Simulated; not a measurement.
# 1T-MgBr₂ monolayer: X-ray emission and the states behind it

1T-MgBr₂ monolayer; a = 3.774 Å in the plane. Calculated with the PBEsol functional (a plane-wave cutoff of 420 eV and 12 × 12 × 1 k-points). Each emission line was made from the density of states around the emitting atom, broadened by 0.8 eV (Gaussian, full width), by the core hole's lifetime and by 0.08 eV more for each eV of depth, for the lifetime of the hole that is left in the band, without transition matrix elements; energies count from the valence-band top, not from the core level.

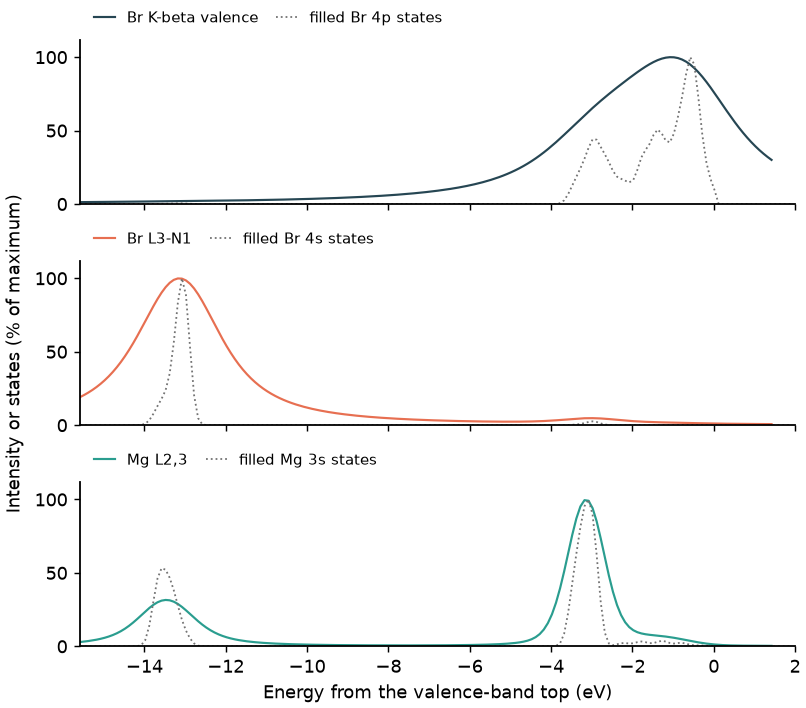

Maxima of at least 15 % of a line's height: Br K-beta valence at −1.1 eV; Br L3-N1 at −13.2 eV; Mg L2,3 at −13.5 eV (32 %) and −3.2 eV (100 %). Each line shows only some of the states around its own atom: Br K-beta valence the p states of Br; Br L3-N1 the s states of Br; Mg L2,3 the s and d states of Mg (this run's projection holds Mg 3s alone).

Measured cost: 7.3 s on 2 threads of Arm Neoverse V1, shared host (SCF, states at listed k-points, fields at the nuclei and DOS, PBEsol, MgBr2, 3 atoms, k-mesh 12×12×1, cutoff 420 eV).
